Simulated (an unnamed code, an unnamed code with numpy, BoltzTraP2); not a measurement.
# Rb3Sb: Seebeck coefficient, 300 K against p-type doping, fitted and tested on a withheld row

System: Rb3Sb, 3 Rb and 1 Sb in the cell, space group Fm-3m. Cell as run: a = 6.185, b = 6.185, c = 6.185 Å, angles 60.0, 60.0, 60.0°, 4 atoms. From the study “Rb3Sb: band edges, effective masses and transport”.

Method: DFT PBEsol, scalar-relativistic, plane waves, PAW (unnamed code). Settings shared by all rows: cutoff 420 eV. Semilocal functionals usually give gaps that are too small, and light masses that are too light along with them. Spin–orbit coupling is left out, which can shift and split bands of the heavier elements.

Boltzmann transport in rigid bands with a constant relaxation time, without phonon drag. Mean of the diagonal.

Results; the value marked ? is withheld:

| p-type doping (cm⁻³) | Seebeck coefficient, 300 K (μV/K) |
| --- | --- |
| 1.000e17 | 903.5 |
| 1.000e18 | 706.0 |
| 3.000e18 | ? |
| 1.000e19 | 507.8 |
| 3.000e19 | 413.8 |
| 1.000e20 | 312.2 |
| 3.000e20 | 223.3 |
| 1.000e21 | 137.2 |

Choose a law, fit it, and give the withheld Seebeck coefficient, 300 K (p-type doping = 3.000e18 cm⁻³).

**Law.** For a non-degenerate semiconductor the Seebeck coefficient moves by (k/e) ln 10 = 198 μV/K for each decade of carriers, a straight line in log10 n. Only rows with |S| over 200 μV/K (a picked bound, near the onset of degeneracy) and past any maximum of |S| are used. In symbols, S = c0 + c1 log10 n, with Seebeck coefficient, 300 K in μV/K.

**Fit.** Least squares on 6 rows: the means are 18.9923 for log10 n and 511.1 for the value; the sums about the means are Sxx = 8.40871 and Sxy = -1650.09. So c1 = Sxy/Sxx = -196.236 and c0 = 511.1 − c1 × 18.9923 = 4238.08.

| p-type doping (cm⁻³) | log10 n | computed | fit | computed − fit |
| --- | --- | --- | --- | --- |
| 1.000e17 | 17 | 903.5 | 902.07 | 1.43 |
| 1.000e18 | 18 | 706.0 | 705.83 | 0.17 |
| 1.000e19 | 19 | 507.8 | 509.60 | -1.80 |
| 3.000e19 | 19.477 | 413.8 | 415.99 | -2.19 |
| 1.000e20 | 20 | 312.2 | 313.36 | -1.16 |
| 3.000e20 | 20.477 | 223.3 | 219.76 | 3.54 |

The slope is -196 μV/K a decade, 99 % of the non-degenerate 198.

**Prediction.** At p-type doping = 3.000e18 cm⁻³, log10 n = 18.477, so the law predicts 612.23 μV/K. The computed value is 611.4 μV/K, 0.83 below the prediction (0.1 % of it). The row lies between fitted rows, so this is an interpolation. The miss is smaller than the rms residual of the fit, 2.00.

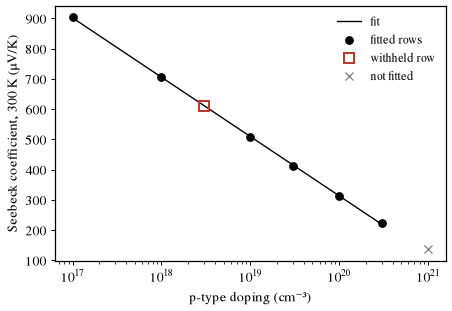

The rows, the fitted law and the withheld row.

Wall times in the study that this comes from, which may hold more runs than are used here (unnamed code, PBEsol, Rb3Sb, 4 atoms, cutoff 420 eV), all on 2 threads of Arm Neoverse V2, shared host:

| run | k-mesh | dense mesh | runs | wall time |
| --- | --- | --- | --- | --- |
| SCF | 4×4×4 | – | 1 | 0.99 s |
| cell relaxation | 8×8×8 | – | 2 | 11 s each |
| SCF, dense-mesh levels and bands, from a saved state | 8×8×8 | 12×12×12 | 1 | 9.7 s |
| SCF and states at listed k-points, from a saved state | 8×8×8 | – | 1 | 15 s |

[Hosts, paths, dates, database ids (printed as entryN), source tags and the programs' standing remarks are cut or masked in the printed files.]
